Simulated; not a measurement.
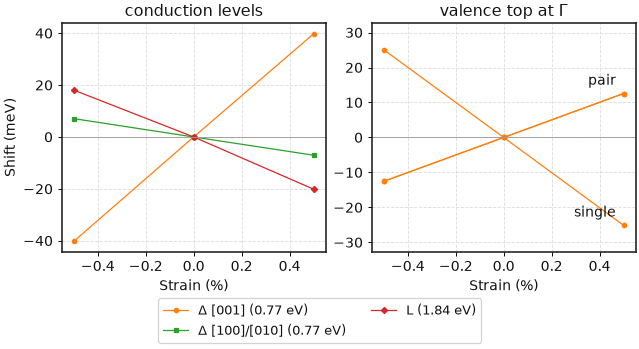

Shifts of the lowest conduction level at the points named, against the centre of the valence top at Γ (unstrained energies in the legend), and the splitting of that top about its centre. Directions are on the cubic axes. Δ is the valley on the line from Γ to X. The lowest empty level at Γ is degenerate or close to the next one, and isn't followed.

System: diamond-type Si, space group Fd-3m (No. 227), 2 atoms in the primitive cell, in a cell relaxed beforehand; cubic a = 5.444 Å. Here the cell is stretched along z by ±0.5 %, with x and y held, and the atoms are carried along without relaxing. Level of theory: r2SCAN, built-in PAW set, no spin polarisation, no spin-orbit coupling, 8×8×8 k mesh, 500 eV cutoff, fixed occupations.

Q: How fast does each conduction level move?

A: For each 1 % of strain: +80 meV at Δ [001], −14 meV at Δ [100]/[010] and −38 meV at L.

Q: What shear deformation potential follows for the Δ valleys?

A: For the Δ valleys E[001] − E[100] = Ξu (εzz − εxx), and the splitting is +94 meV for 1 %, so Ξu = 9.4 eV.

Q: How does the valence top split?

A: The threefold valence top splits at 75 meV for each 1 % of strain; under tension the single level lies below the pair. With E(single) − E(pair) = 3b (εzz − εxx), b = −2.51 eV.

The PAW data sets were made with another functional. LDA, GGA and most meta-GGA functionals understate gaps. Spin-orbit coupling, left out here, splits this threefold top even without strain.

Run times: 3 timed runs behind this (inputs of 2 atoms) took 2.2 to 3.5 s of wall time each, on one thread of Arm Neoverse V2. Launch command: `dft run input.yaml --threads 1 --pin off --max-ram 3072MiB --backend cpu --events-out ev --progress --plain --runs-dir out`. The hosts were shared with other jobs. The program was a development build.
